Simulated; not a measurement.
# Ca: vibrational heat capacity

Ca (space group Im3̄m, No. 229), a = 4.322 Å. The phonons behind the curve were computed with PBEsol by density-functional perturbation theory on 4 × 4 × 4 wavevectors (a plane-wave cutoff of 420 eV and 12 × 12 × 12 k-points), at the computed lattice constants.

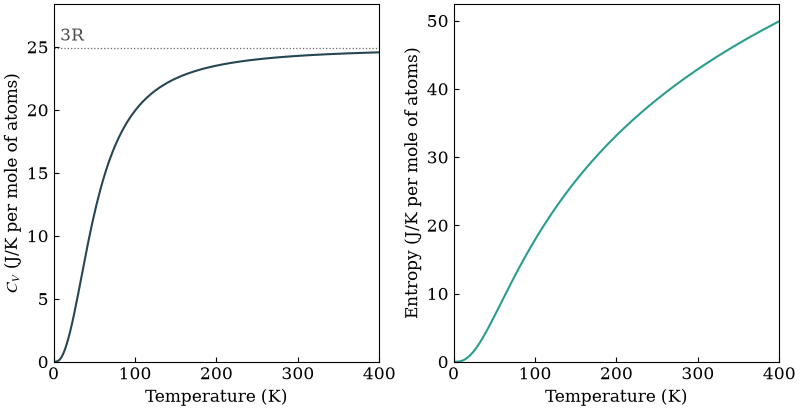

At 300 K the heat capacity is 24.3 J/K per mole of atoms, 97 % of the classical 3R = 24.9. It passes half of the classical value at 53 K. The highest phonon frequency is 171 cm⁻¹, which corresponds to 246 K: far below that temperature the stiffest modes are hardly excited. The vibrational entropy at 300 K is 42.9 J/K per mole of atoms. All of this is harmonic, at constant volume.

This is not the usual form of Ca, which has the space group Fm3̄m.

The run (DFPT phonons, PBEsol, Ca, 1 atom, k-mesh 12×12×12, cutoff 420 eV, q-mesh 4×4×4) took 81 s on 2 threads of Intel Xeon Platinum 8375C at 2.90GHz (Ice Lake), shared host.
